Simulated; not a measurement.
# How the field shapes the ¹⁷O line of SeOF₂

SeOF₂ in the orthorhombic space group Pca2₁. The field gradients at the nuclei come from a PBEsol calculation by the program. ¹⁷O has spin 5/2. Drawn is its central transition under fast spinning, to second order in the quadrupolar coupling, with 6.6 ppm of broadening; dotted lines mark the isotropic shift.

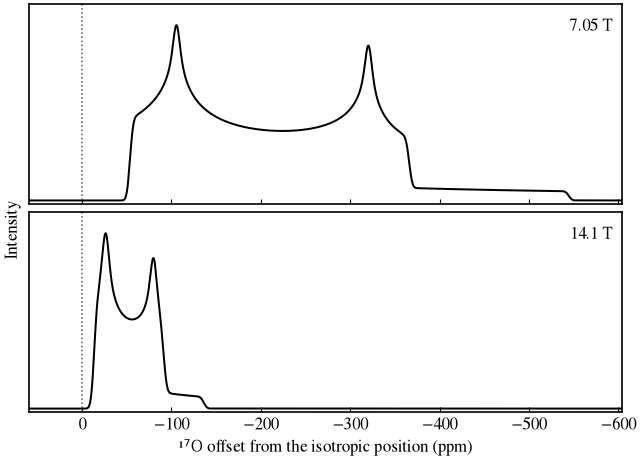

| site | neighbours | atoms in the computed cell | C_Q (MHz) | η |
| --- | --- | --- | --- | --- |
| O | one Se at 1.64 Å | 4 | 7.74 | 0.17 |

The steps and horns of the line aren't separate sites; they belong to crystallites turned differently against the field. The second-order effect pulls the line to the right of its isotropic position, the centre of gravity of O by 218.9 ppm at 7.05 T and by 54.7 ppm at 14.1 T. In ppm it falls with the square of the field, so the line also narrows by the same factor, 4.0.

Measured cost: 4.5 s on 4 threads of Arm Neoverse V1, shared host (SCF and fields at the nuclei, PBEsol, SeOF2, 16 atoms, k-mesh 3×3×3, cutoff 420 eV).
